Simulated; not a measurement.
# BN: what the fields show

```
CELL_PARAMETERS angstrom
2.49824 0.00000 0.00000
-1.24912 2.16354 0.00000
0.00000 0.00000 6.63570
ATOMIC_POSITIONS crystal
B 0.33333 0.66667 0.25000
B 0.66667 0.33333 0.75000
N 0.33333 0.66667 0.75000
N 0.66667 0.33333 0.25000
```

Space group P6₃/mmc; computed pressure about 2 GPa in this cell.

Theory: DFT PBEsol, plane waves, PAW.

In a PAW calculation such maps are meaningful between the atoms, not at the nuclei.

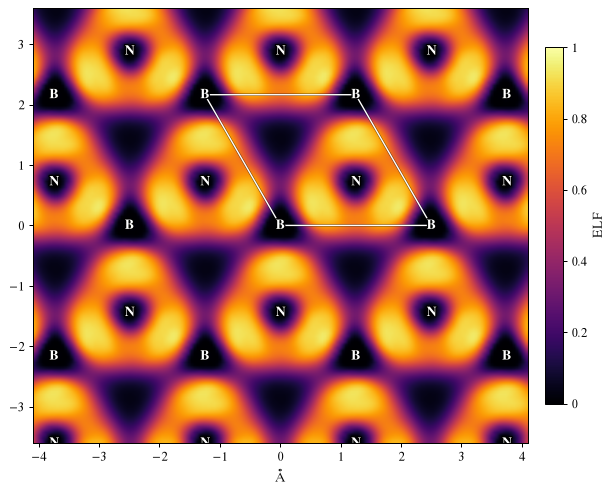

Figure 1. Electron localisation function on the (001) plane of the conventional cell.

### What does the map show?

- Atoms in the plane: B and N.
- B–N (1.44 Å): the ELF peaks at about 0.95 between the atoms: a shared but strongly polarised pair.

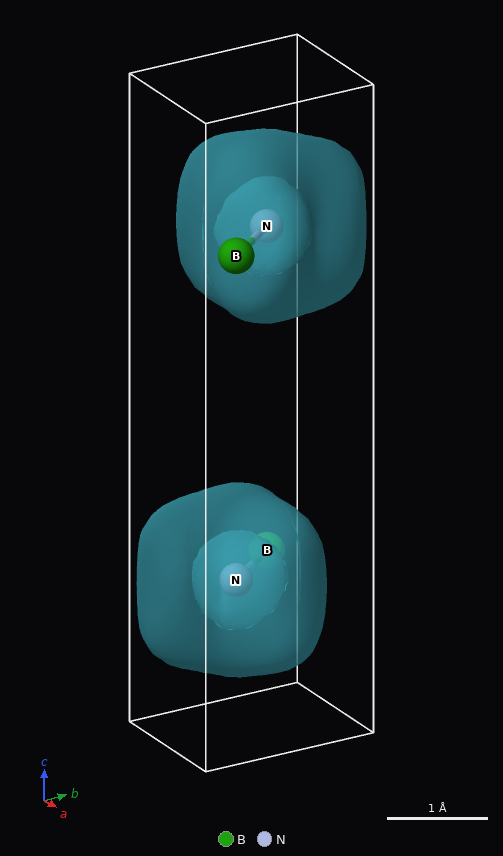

Figure 2. Isosurface of the ELF at 0.7 (cyan), seen slightly off an axis. Core shells and regions of very low density are left out. Sticks mark near contacts.

### Identify the bonds, lone pairs and shells in this picture.

The surface consists of two regions on N in which the atom's valence shell and bonds are merged, counted in one cell of 4 atoms. Any copies at cell faces, edges or corners count once.

### Does the calculation make it a metal, or give it a gap?

It is gapped, with a Kohn–Sham gap of 4.2 eV on the k-point mesh, an upper bound to the gap of this method.

Cost: the run behind this (4 atoms in its input) needed 2.6 s of wall time on one thread of Arm Neoverse V1. The host was shared, so the time is rough. The program was a development build.
